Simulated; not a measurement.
# The vacancy V_Ce in CeO2 (Fm-3m) at charge 0

One charge state (0) of a vacancy in CeO2 (Fm-3m), run in a cell of 81 host atoms with 1 Ce taken out.

Calculated with an electronic-structure code; plane-wave PAW DFT, PBEsol+U (5 eV); relaxation and single points of a defect supercell.

In doubt: a part-filled 4f shell, where there is one, can sit in one of many states, so energies may not be the lowest and differences between runs may mislead; derivatives with an open 4f shell can jump between states, which bears on forces and vibrations.

## 1. Set-up

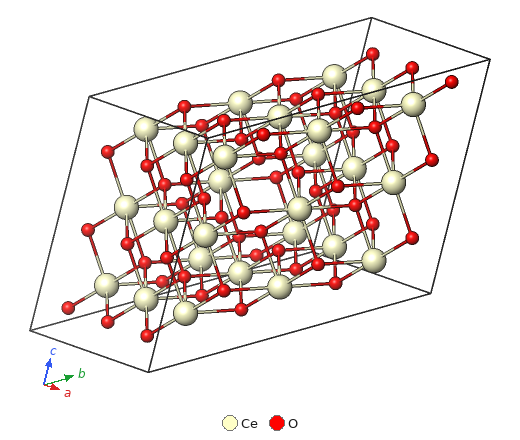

The cell as given, slightly off an axis (cerium light yellow, oxygen red).

The cell holds 80 atoms: 26 Ce and 54 O. Its edges and angles: a = 11.485 Å, b = 11.485 Å, c = 11.485 Å, α = 60.0°, β = 60.0°, γ = 60.0°. It derives from CeO2 (space group Fm-3m). Nearest the centre at fractional (0.667, 0.333, 0.667): O60 at 2.34 Å, O33 at 2.34 Å, O36 at 2.34 Å, O44 at 2.34 Å, O68 at 2.34 Å, O42 at 2.34 Å, O70 at 2.34 Å, O62 at 2.34 Å.

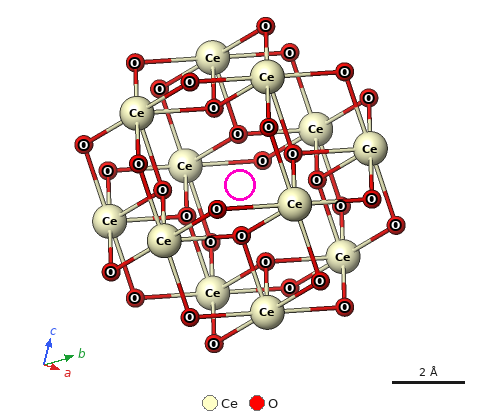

The atoms within 5 Å of the centre. A ring marks the centre wherever it is empty.

Coordinates:

```xyz
80
Lattice="0.0000 8.1214 8.1214 8.1214 0.0000 8.1214 8.1214 8.1214 0.0000" Properties=species:S:1:pos:R:3 pbc="T T T"
Ce    0.0000    0.0000    0.0000
O     1.3536    1.3536    1.3536
O     4.0607    4.0607    4.0607
Ce    2.7071    2.7071    0.0000
O     4.0607    4.0607    1.3536
O     6.7678    6.7678    4.0607
Ce    5.4143    5.4143    0.0000
O     6.7678    6.7678    1.3536
O     9.4750    9.4750    4.0607
Ce    2.7071    0.0000    2.7071
O     4.0607    1.3536    4.0607
O     6.7678    4.0607    6.7678
Ce    5.4143    2.7071    2.7071
O     6.7678    4.0607    4.0607
O     9.4750    6.7678    6.7678
Ce    8.1214    5.4143    2.7071
O     9.4750    6.7678    4.0607
O    12.1821    9.4750    6.7678
Ce    5.4143    0.0000    5.4143
O     6.7678    1.3536    6.7678
O     9.4750    4.0607    9.4750
Ce    8.1214    2.7071    5.4143
O     9.4750    4.0607    6.7678
O    12.1821    6.7678    9.4750
Ce   10.8286    5.4143    5.4143
O    12.1821    6.7678    6.7678
O    14.8893    9.4750    9.4750
Ce    0.0000    2.7071    2.7071
O     1.3536    4.0607    4.0607
O     4.0607    6.7678    6.7678
Ce    2.7071    5.4143    2.7071
O     4.0607    6.7678    4.0607
O     6.7678    9.4750    6.7678
Ce    5.4143    8.1214    2.7071
O     6.7678    9.4750    4.0607
O     9.4750   12.1821    6.7678
Ce    2.7071    2.7071    5.4143
O     4.0607    4.0607    6.7678
O     6.7678    6.7678    9.4750
Ce    5.4143    5.4143    5.4143
O     6.7678    6.7678    6.7678
O     9.4750    9.4750    9.4750
Ce    8.1214    8.1214    5.4143
O     9.4750    9.4750    6.7678
O    12.1821   12.1821    9.4750
Ce    5.4143    2.7071    8.1214
O     6.7678    4.0607    9.4750
O     9.4750    6.7678   12.1821
Ce    8.1214    5.4143    8.1214
O     9.4750    6.7678    9.4750
O    12.1821    9.4750   12.1821
Ce   10.8286    8.1214    8.1214
O    12.1821    9.4750    9.4750
O    14.8893   12.1821   12.1821
Ce    0.0000    5.4143    5.4143
O     1.3536    6.7678    6.7678
O     4.0607    9.4750    9.4750
Ce    2.7071    8.1214    5.4143
O     4.0607    9.4750    6.7678
O     6.7678   12.1821    9.4750
Ce    5.4143   10.8286    5.4143
O     6.7678   12.1821    6.7678
O     9.4750   14.8893    9.4750
Ce    2.7071    5.4143    8.1214
O     4.0607    6.7678    9.4750
O     6.7678    9.4750   12.1821
Ce    5.4143    8.1214    8.1214
O     6.7678    9.4750    9.4750
O     9.4750   12.1821   12.1821
O     9.4750   12.1821    9.4750
O    12.1821   14.8893   12.1821
Ce    5.4143    5.4143   10.8286
O     6.7678    6.7678   12.1821
O     9.4750    9.4750   14.8893
Ce    8.1214    8.1214   10.8286
O     9.4750    9.4750   12.1821
O    12.1821   12.1821   14.8893
Ce   10.8286   10.8286   10.8286
O    12.1821   12.1821   12.1821
O    14.8893   14.8893   14.8893
```

The host's dielectric constants go in as inputs: 6.59 for the electrons alone, 24.95 with the ions, computed on the host (DFPT, PBEsol+U).

The cell's shortest repeat is 11.5 Å.

Spin is on, and the cell's moment is fixed at 4 μB.

## 2. Relaxation, PBEsol+U (5 eV)

Each atom starts 0.05 Å or so off its site in a random direction: a symmetric start keeps its symmetry, and would miss off-centre moves and Jahn–Teller distortions. Forces are taken at the zone centre alone. The moment is locked at 4 μB to get this spin state; other moments, where tried, are runs of their own.

q0_M4.relax/input.yaml

```yaml
crystal:
  lattice:
    - [0.0, 2.70713888, 2.70713888]
    - [2.70713888, 0.0, 2.70713888]
    - [2.70713888, 2.70713888, 0.0]
  atoms:
    - { symbol: Ce, position: [0.0, 0.0, 0.0] }
    - { symbol: O, position: [0.25, 0.25, 0.25] }
    - { symbol: O, position: [0.75, 0.75, 0.75] }
  supercell: [3, 3, 3]
  defects: [{ vacancy: 69 }]
basis:
  ecutwfc: 420
  xc_grid: 2
hamiltonian:
  xc: pbesol
  hubbard:
    sites: [{ species: Ce, l: f, u_eff: 5.0 }]
    projectors: ortho-atomic
  pseudopotentials: { kind: paw, paw: { folder: soft_1 }, xc_functional: pbe }
kpoints:
  mp_grid: { grid: [1, 1, 1] }
magnetization:
  spin_polarized: true
  initial_magnetization: 4
  spin_locking: { lock_magnetization: hard }
scf:
  occupations: { method: fixed }
  max_iter: 80
output:
  forces: true
  charged_corrections:
    epsilon: 6.59
    static_epsilon: 24.95
    defect_position: [0.666667, 0.333333, 0.666667]
relax:
  f_tol: 0.02
  max_steps: 60
  random_displacement: { amplitude: 0.05, seed: 284 }
checkpoint:
  write: "../q0_M4.relax.run"
  compress: false
  write_wavefunctions: true
  write_every: 100000
```

Command:

```sh
> dft run input.yaml --threads 4 --pin off --max-ram 17899MiB --backend cpu --events-out ev --progress --plain --runs-dir out
```

Numbers of over 12 decimals in the logs are rounded to 6 here.

The log of the run:

```text
[... repeated set-up lines and file paths are left out, and long positions are rounded to six places ...]
Engine: dft, aarch64-unknown-linux-gnu
Pseudopotentials: kind: paw
Pseudopotential: Ce, paw, valence charge 12, recommended cutoff 420 eV (normal), soft_1/Ce.paw
Pseudopotential: O, paw, valence charge 6, recommended cutoff 420 eV (normal), soft_1/O.paw
Functional definition: PBEsol
  exchange = pbesol_x
  correlation = pbesol_c
Crystal: 80 atoms, lattice volume = 1071.335 Å³
Basis set: ecut = 420 eV, 20875 PW (Γ), exchange–correlation on 160×160×160 points (8 copies of the dense FFT grid, shifted against one another)
Bands: 400, of which v1, the nominal top of the filled ones, is band 318 counted from 1 (317 counted from 0)
Symmetry: 1 space group operations
k-points: 1
Non-local potential: Ce, projectors of the file, l = 0: 3, l = 1: 2, l = 2: 2, l = 3: 3
Non-local potential: O, projectors of the file, l = 0: 2, l = 1: 2, l = 2: 1
PAW form: soft (Blöchl's): semilocal exchange-correlation on the pseudo side does not see the compensation charge
PAW frozen core: Ce, regenerated for the run's functional, and the local potential with it (the file was generated under x = pbe(κ = 0.804, μ = 0.219515), c = pbe(β = 0.066725))
PAW frozen core: O, regenerated for the run's functional, and the local potential with it (the file was generated under x = pbe(κ = 0.804, μ = 0.219515), c = pbe(β = 0.066725))
PAW one-centre angular grid: Ce, 590 points (default); XC on 64 Gauss nodes
PAW one-centre angular grid: O, 110 points (default); XC on 64 Gauss nodes
Initial density: superposition of atomic densities (chi_scale 0.1, normalization cell, long waves kept (reshape's long-wave potential 0.38 eV rms))
Starting moments: Σ|m| = 4 μB on 80 of 80 sites
Initial wavefunctions: pseudopotential atomic-orbital guess
Functional: x = pbesol(κ = 0.804, μ = 0.123457), c = pbesol(β = 0.046)
SCF iter   1: F=—  HF=-198987.587765 eV  |F-HF|=—  |Δ(HF+E_count)|=         —  Δρ=4.98e-2 (↑3.82e-2 ↓4.98e-2)  dr2=8.65e1  dr2_m=1.30e0  M=4.000 μB ∫|m|=4.178 μB  β_m=0.30  ethr=3.10e-3  ⟨swp⟩=3.5  Hψ=2847  notcnv=0  defer=74
preconditioner: auto → Resta (q_TF=auto, 2.501 Å⁻¹)  ε∞=6.5  [insulator: Δε(μ)=0.407 eV  Ē_g=11.709 eV  n_scr=282 (ndim 8)  ℏωp=27.4 eV  f_vac=0.002  ε∞_Penn≈6.5]
spin=Collinear: Resta preconditioning applied to the charge; magnetization (m = ρ↑ − ρ↓) channel mixes plain (no charge-response kernel on spin).
SCF iter   2: F=—  HF=-198974.463415 eV  |F-HF|=—  |Δ(HF+E_count)|=    1.31e1  Δρ=2.79e-2 (↑2.50e-2 ↓2.79e-2)  dr2=2.33e1  dr2_m=8.71e-1  M=4.000 μB ∫|m|=4.244 μB  β_m=0.42  ethr=3.10e-3  ⟨swp⟩=4.5  Hψ=1810  notcnv=0  defer=114
SCF iter   3: F=—  HF=-198971.758938 eV  |F-HF|=—  |Δ(HF+E_count)|=    2.70e0  Δρ=2.06e-2 (↑1.21e-2 ↓2.06e-2)  dr2=1.51e1  dr2_m=5.71e-1  M=4.000 μB ∫|m|=4.457 μB  β_m=0.44  ethr=3.10e-3  ⟨swp⟩=5.0  Hψ=1393  notcnv=0  defer=142
SCF iter   4: F=—  HF=-198970.928480 eV  |F-HF|=—  |Δ(HF+E_count)|=   8.30e-1  Δρ=1.44e-2 (↑8.57e-3 ↓1.44e-2)  dr2=7.00e0  dr2_m=3.05e-1  M=4.000 μB ∫|m|=4.469 μB  β_m=0.45  ethr=2.38e-3  ⟨swp⟩=4.0  Hψ=1278  notcnv=0  defer=141
SCF iter   5: F=—  HF=-198970.422953 eV  |F-HF|=—  |Δ(HF+E_count)|=   5.06e-1  Δρ=7.07e-3 (↑5.67e-3 ↓7.07e-3)  dr2=1.97e0  dr2_m=7.22e-2  M=4.000 μB ∫|m|=4.550 μB  β_m=0.44  ethr=1.10e-3  ⟨swp⟩=3.5  Hψ=1211  notcnv=0  defer=149
SCF iter   6: F=—  HF=-198970.240560 eV  |F-HF|=—  |Δ(HF+E_count)|=   1.82e-1  Δρ=3.58e-3 (↑2.07e-3 ↓3.58e-3)  dr2=4.91e-1  dr2_m=1.58e-2  M=4.000 μB ∫|m|=4.756 μB  β_m=0.45  ethr=3.10e-4  ⟨swp⟩=6.0  Hψ=1512  notcnv=0  defer=148
SCF iter   7: F=—  HF=-198970.252160 eV  |F-HF|=—  |Δ(HF+E_count)|=   1.16e-2  Δρ=2.78e-3 (↑1.42e-3 ↓2.78e-3)  dr2=2.22e-1  dr2_m=8.85e-3  M=4.000 μB ∫|m|=4.787 μB  β_m=0.44  ethr=7.72e-5  ⟨swp⟩=4.0  Hψ=1311  notcnv=0  defer=153
SCF iter   8: F=—  HF=-198970.264557 eV  |F-HF|=—  |Δ(HF+E_count)|=   1.24e-2  Δρ=1.28e-3 (↑9.26e-4 ↓1.28e-3)  dr2=5.19e-2  dr2_m=1.89e-3  M=4.000 μB ∫|m|=4.808 μB  β_m=0.56  ethr=3.50e-5  ⟨swp⟩=4.0  Hψ=1072  notcnv=0  defer=160
SCF iter   9: F=—  HF=-198970.296709 eV  |F-HF|=—  |Δ(HF+E_count)|=   3.22e-2  Δρ=1.51e-3 (↑6.97e-4 ↓1.51e-3)  dr2=6.19e-2  dr2_m=2.77e-3  M=4.000 μB ∫|m|=4.830 μB  β_m=0.45  ethr=8.15e-6  ⟨swp⟩=4.5  Hψ=1323  notcnv=0  defer=160
SCF iter  10: F=—  HF=-198970.300513 eV  |F-HF|=—  |Δ(HF+E_count)|=   3.80e-3  Δρ=5.04e-4 (↑2.93e-4 ↓5.04e-4)  dr2=6.99e-3  dr2_m=2.86e-4  M=4.000 μB ∫|m|=4.842 μB  β_m=0.41  ethr=8.15e-6  ⟨swp⟩=4.0  Hψ=967  notcnv=0  defer=160
SCF iter  11: F=—  HF=-198970.304606 eV  |F-HF|=—  |Δ(HF+E_count)|=   4.09e-3  Δρ=1.59e-4 (↑1.50e-4 ↓1.59e-4)  dr2=9.00e-4  dr2_m=2.51e-5  M=4.000 μB ∫|m|=4.845 μB  β_m=0.50  ethr=1.10e-6  ⟨swp⟩=3.0  Hψ=1072  notcnv=0  defer=160
SCF iter  12: F=—  HF=-198970.305844 eV  |F-HF|=—  |Δ(HF+E_count)|=   1.24e-3  Δρ=1.10e-4 (↑8.20e-5 ↓1.10e-4)  dr2=4.04e-4  dr2_m=1.88e-5  M=4.000 μB ∫|m|=4.846 μB  β_m=0.67  ethr=1.41e-7  ⟨swp⟩=2.0  Hψ=1106  notcnv=0  defer=160
SCF iter  13: F=—  HF=-198970.306507 eV  |F-HF|=—  |Δ(HF+E_count)|=   6.63e-4  Δρ=2.11e-4 (↑7.69e-5 ↓2.11e-4)  dr2=1.13e-3  dr2_m=5.88e-5  M=4.000 μB ∫|m|=4.846 μB  β_m=0.51  ethr=6.35e-8  ⟨swp⟩=3.0  Hψ=1231  notcnv=0  defer=160  recentre
SCF iter  14: F=—  HF=-198970.306540 eV  |F-HF|=—  |Δ(HF+E_count)|=   3.30e-5  Δρ=6.05e-5 (↑2.52e-5 ↓6.05e-5)  dr2=1.01e-4  dr2_m=5.18e-6  M=4.000 μB ∫|m|=4.846 μB  β_m=0.47  ethr=6.35e-8  ⟨swp⟩=2.0  Hψ=1199  notcnv=0  defer=160
SCF iter  15: F=—  HF=-198970.306588 eV  |F-HF|=—  |Δ(HF+E_count)|=   4.80e-5  Δρ=2.37e-5 (↑1.59e-5 ↓2.37e-5)  dr2=2.18e-5  dr2_m=7.06e-7  M=4.000 μB ∫|m|=4.845 μB  β_m=0.57  ethr=1.58e-8  ⟨swp⟩=2.0  Hψ=1104  notcnv=0  defer=160
SCF iter  16: F=—  HF=-198970.306608 eV  |F-HF|=—  |Δ(HF+E_count)|=   1.95e-5  Δρ=2.92e-5 (↑1.43e-5 ↓2.92e-5)  dr2=2.55e-5  dr2_m=1.19e-6  M=4.000 μB ∫|m|=4.845 μB  β_m=0.51  ethr=1.57e-9  ⟨swp⟩=4.0  Hψ=2221  notcnv=0
SCF iter  17: F=-198970.306611 eV  HF=-198970.306614 eV  |F-HF|=2.92e-6  |Δ(HF+E_count)|=   6.87e-6  Δρ=1.91e-5 (↑8.23e-6 ↓1.91e-5)  dr2=9.97e-6  dr2_m=4.60e-7  M=4.000 μB ∫|m|=4.845 μB  ethr=1.57e-9  ⟨swp⟩=2.0  Hψ=2528  notcnv=0
SCF 1 converged in 17 iterations: F = -198970.306611 eV  dr2 = 9.97e-6
  greatest PAW one-centre occupation: 0.984 electrons in one spin orbital (limit 2), on the Ce atom at site 21 (counted from 0), in its partial waves of l = 0
relax step   1: F+E_penalty+E_count = -198970.30661148 eV  Δ(F+E_penalty+E_count) = +0.000e0 eV  max|allowed force component| = 1.328e0 eV/Å  Δτ_max = 0.0000 Å  (17 SCF iters, dr2 threshold 1.00e-5 eV, accepted)
[... the SCF cycles and remarks between the steps are left out from here to the last step ...]
relax step   2: F+E_penalty+E_count = -198970.90082419 eV  Δ(F+E_penalty+E_count) = -5.942e-1 eV  max|allowed force component| = 1.076e0 eV/Å  Δτ_max = 0.1967 Å  (12 SCF iters, dr2 threshold 1.00e-4 eV, accepted)
relax step   3: F+E_penalty+E_count = -198971.74839817 eV  Δ(F+E_penalty+E_count) = -8.476e-1 eV  max|allowed force component| = 1.018e-1 eV/Å  Δτ_max = 0.0755 Å  (9 SCF iters, dr2 threshold 7.23e-5 eV, accepted)
relax step   4: F+E_penalty+E_count = -198971.75782610 eV  Δ(F+E_penalty+E_count) = -9.428e-3 eV  max|allowed force component| = 2.415e-2 eV/Å  Δτ_max = 0.0180 Å  (12 SCF iters, dr2 threshold 6.47e-7 eV, accepted)
SCF iter   1: F=—  HF=-198971.756121 eV  |F-HF|=—  |Δ(HF+E_count)|=         —  Δρ=2.73e-4 (↑1.21e-4 ↓2.73e-4)  dr2=1.46e-3  dr2_m=1.45e-4  M=4.000 μB ∫|m|=4.861 μB  β_m=0.30  ethr=3.89e-6  ⟨swp⟩=4.0  Hψ=1290  notcnv=0  defer=159
SCF iter   2: F=—  HF=-198971.756006 eV  |F-HF|=—  |Δ(HF+E_count)|=   1.15e-4  Δρ=1.36e-4 (↑9.62e-5 ↓1.36e-4)  dr2=3.01e-4  dr2_m=2.78e-5  M=4.000 μB ∫|m|=4.861 μB  β_m=0.30  ethr=2.30e-7  ⟨swp⟩=2.0  Hψ=1195  notcnv=0  defer=156
SCF iter   3: F=—  HF=-198971.755986 eV  |F-HF|=—  |Δ(HF+E_count)|=   2.07e-5  Δρ=9.77e-5 (↑6.34e-5 ↓9.77e-5)  dr2=1.27e-4  dr2_m=2.23e-5  M=4.000 μB ∫|m|=4.861 μB  β_m=0.41  ethr=4.73e-8  ⟨swp⟩=2.0  Hψ=1054  notcnv=0  defer=155
SCF iter   4: F=—  HF=-198971.755999 eV  |F-HF|=—  |Δ(HF+E_count)|=   1.34e-5  Δρ=5.69e-5 (↑3.24e-5 ↓5.69e-5)  dr2=6.55e-5  dr2_m=5.75e-6  M=4.000 μB ∫|m|=4.861 μB  β_m=0.36  ethr=2.00e-8  ⟨swp⟩=2.0  Hψ=1152  notcnv=0  defer=154
SCF iter   5: F=—  HF=-198971.758051 eV  |F-HF|=—  |Δ(HF+E_count)|=   2.05e-3  Δρ=1.26e-5 (↑9.63e-6 ↓1.26e-5)  dr2=5.16e-6  dr2_m=2.76e-7  M=4.000 μB ∫|m|=4.861 μB  β_m=0.34  ethr=1.03e-8  ⟨swp⟩=2.0  Hψ=983  notcnv=0  defer=154
SCF iter   6: F=—  HF=-198971.758050 eV  |F-HF|=—  |Δ(HF+E_count)|=   2.88e-7  Δρ=5.93e-6 (↑5.30e-6 ↓5.93e-6)  dr2=1.17e-6  dr2_m=9.67e-8  M=4.000 μB ∫|m|=4.861 μB  β_m=0.53  ethr=8.11e-10  ⟨swp⟩=2.0  Hψ=1128  notcnv=0  defer=154
SCF iter   7: F=—  HF=-198971.758051 eV  |F-HF|=—  |Δ(HF+E_count)|=   1.08e-7  Δρ=4.73e-6 (↑3.18e-6 ↓4.73e-6)  dr2=6.47e-7  dr2_m=4.26e-8  M=4.000 μB ∫|m|=4.861 μB  β_m=0.52  ethr=1.84e-10  ⟨swp⟩=2.0  Hψ=1114  notcnv=0  defer=154
SCF iter   8: F=—  HF=-198971.758051 eV  |F-HF|=—  |Δ(HF+E_count)|=   3.70e-8  Δρ=2.15e-6 (↑1.38e-6 ↓2.15e-6)  dr2=1.60e-7  dr2_m=4.35e-9  M=4.000 μB ∫|m|=4.861 μB  β_m=0.51  ethr=1.02e-10  ⟨swp⟩=2.0  Hψ=1211  notcnv=0  defer=154
SCF iter   9: F=-198971.758051 eV  HF=-198971.758051 eV  |F-HF|=7.57e-9  |Δ(HF+E_count)|=   2.19e-8  Δρ=1.49e-6 (↑7.35e-7 ↓1.49e-6)  dr2=7.57e-8  dr2_m=3.70e-9  M=4.000 μB ∫|m|=4.861 μB  ethr=1.57e-11  ⟨swp⟩=4.0  Hψ=2258  notcnv=0
SCF 5 converged in 9 iterations: F = -198971.758051 eV  dr2 = 7.57e-8
relax step   5: F+E_penalty+E_count = -198971.75805066 eV  Δ(F+E_penalty+E_count) = -2.246e-4 eV  max|allowed force component| = 1.007e-2 eV/Å  Δτ_max = 0.0033 Å  (9 SCF iters, accepted)
NSCF: frozen V_eff on 1 k-points
the band table was solved once a step of the walk had ended and its energy, with any forces and stress, was formed, with the checks that follow a solve (3292 applications of the Hamiltonian). They found nothing against the state; [...]
SCF converged after 9 iterations
Stability checked in part: among states of this total moment the steps that led to this state did not find it unstable. No probe was made; neither looks for a lower state of another moment (fixed_total_moment; see scf.lower_state_search)
Magnetization: 4.0000 μB (320.0000 up, 316.0000 down)
Absolute magnetization: 4.8786 μB (∫|ρ↑−ρ↓|, with the PAW one-centre terms)
Spin contamination: 0.0355 ħ² per cell (⟨S²⟩ above its minimum at these occupations)
Per-site moments (μB) at R_I (Å): [(0.00322158, 0.964965), (0.012590, 0.965473), (0.018828, 0.965943), [... 77 left out ...]
Free energy (F): -198971.758051 eV
Harris-Foulkes:  -198971.758051 eV  (|F-HF|=7.57e-9)
Internal energy: -198971.758051 eV  (E = F + TS)
E sigma→0 (E₀):  -198971.758051 eV
Fermi energy:    10.337345 (↑ 10.218122, ↓ 10.337345) eV
--- Per-component energies (eV) ---
  E_band       = 162.858737
  E_kinetic    = 15448.574020
  E_local      = -25864.026667  (includes V_loc(G=0)·N_el)
  E_nonlocal   = 5155.538029
  E_hartree    = 9618.504538
  E_xc         = -7744.933361
  E_vxc        = -9539.513590  (∫ρ·V_xc dr)
  E_hubbard    = 45.801929  (on-site DFT+U / exact-exchange correction)
  E_vhub       = 41.760450  (the Hubbard potential's part of the band-sum identity)
  E_paw        = -150886.987594  (= ΣΔE_a)
  E_vpaw       = -4316.517232  (= ΣTr[D̂ρ^β])
  E_aug_tail   = 0.041236  (compensation charges beyond the density's cutoff)
  E_ewald      = -44752.047819
  E_core_change = 7.777637  (= ΣΔE_core)
  E_smearing   = -0.000000  (= −TS)
  E_closure    = 0.000000  (closes the sum)
  Σ components = -198971.758051   (vs F -198971.758051, Δ=0.00e0)
--- Forces (eV/Å), atoms counted from 1 ---
  atom   1  Ce    -0.00058310     0.00125037     0.00091023
  atom   2  O      0.00079712    -0.00043631     0.00085534
  [... 30 atoms left out ...]
  atom  33  O     -0.00233655    -0.00116182    -0.00151989
  [... 2 atoms left out ...]
  atom  36  O      0.00035068    -0.00157029    -0.00009189
  [... 5 atoms left out ...]
  atom  42  O     -0.00048726    -0.00133433     0.00220100
  [... 1 atom left out ...]
  atom  44  O      0.00151239    -0.00307020     0.00004748
  [... 15 atoms left out ...]
  atom  60  O     -0.00195804     0.00143290     0.00042434
  [... 1 atom left out ...]
  atom  62  O      0.00033183     0.00074562    -0.00231486
  [... 1 atom left out ...]
  atom  64  Ce     0.00406125     0.00163944    -0.00381437
  [... 3 atoms left out ...]
  atom  68  O     -0.00139674    -0.00152350     0.00076674
  [... 1 atom left out ...]
  atom  70  O      0.00135534     0.00024727     0.00076703
  [... 7 atoms left out ...]
  atom  78  Ce     0.00148794     0.00254339     0.00481110
  [... 2 atoms left out ...]
  max |Σ_I F_I| component: 3.84e-5 eV/Å
--- Band table (eV) ---
  k-point 0 ↑: bands = ["-23.0951", "-22.9679", "-22.9671", "-22.9671", [... 392 left out ...] "13.0769", "13.0790", "13.0790", "13.0791"]
  k-point 0 ↓: bands = ["-23.0963", "-22.9698", "-22.9663", "-22.9663", [... 392 left out ...] "13.0595", "13.0729", "13.0729", "13.0736"]
Occupation matrices written to <dir>
--- The result so far, ahead of a search for a lower minimum behind the relaxation; the run's own can be another ---
--- Relaxed structure (5 steps of the walk, 5 accepted, 0 SCFs on fresh bases) ---
  F+E_penalty+E_count = -198971.75805066 eV   max|allowed force component| = 1.007e-2 eV/Å
  atoms:
    - { symbol: Ce, position: [-0.000186, 0.000178, 0.000441] }
    - { symbol: O, position: [0.083150, 0.083086, 0.083780] }
    [... 30 atoms left out ...]
    - { symbol: O, position: [0.579405, 0.246869, 0.580054] }
    [... 2 atoms left out ...]
    - { symbol: O, position: [0.579414, 0.246818, 0.927565] }
    [... 5 atoms left out ...]
    - { symbol: O, position: [0.579381, 0.594325, 0.580064] }
    [... 1 atom left out ...]
    - { symbol: O, position: [0.405662, 0.420560, 0.753806] }
    [... 15 atoms left out ...]
    - { symbol: O, position: [0.926837, 0.246884, 0.580045] }
    [... 1 atom left out ...]
    - { symbol: O, position: [0.753170, 0.073116, 0.753741] }
    [... 1 atom left out ...]
    - { symbol: Ce, position: [0.666307, 0.333727, -0.000820] }
    [... 3 atoms left out ...]
    - { symbol: O, position: [0.753171, 0.420570, 0.406298] }
    [... 1 atom left out ...]
    - { symbol: O, position: [0.753162, 0.420577, 0.753779] }
    [... 7 atoms left out ...]
    - { symbol: Ce, position: [0.666252, 0.666018, 0.666901] }
    [... 82 atoms left out ...]
```

Elapsed: 4.1 min, on 4 threads of Arm Neoverse V2, shared host; peak memory 2.8 GiB; 16 min of CPU time.

[end of part 1 of 2]

[Logs are printed without paths, hosts, clocks, repeated set-up lines and the standing remarks that a program may print on its own settings, such as how far it seeks lower states.]

[Hosts, paths, dates, database ids (printed as entryN), source tags and the programs' standing remarks are cut or masked in the printed files.]

[A defect's name tells the site on which it was built; relaxed atoms can leave that site.]

[For some hosts the program warned that the k-mesh of the response run may be too coarse for force constants and the static dielectric constant; such warnings are not shown here.]
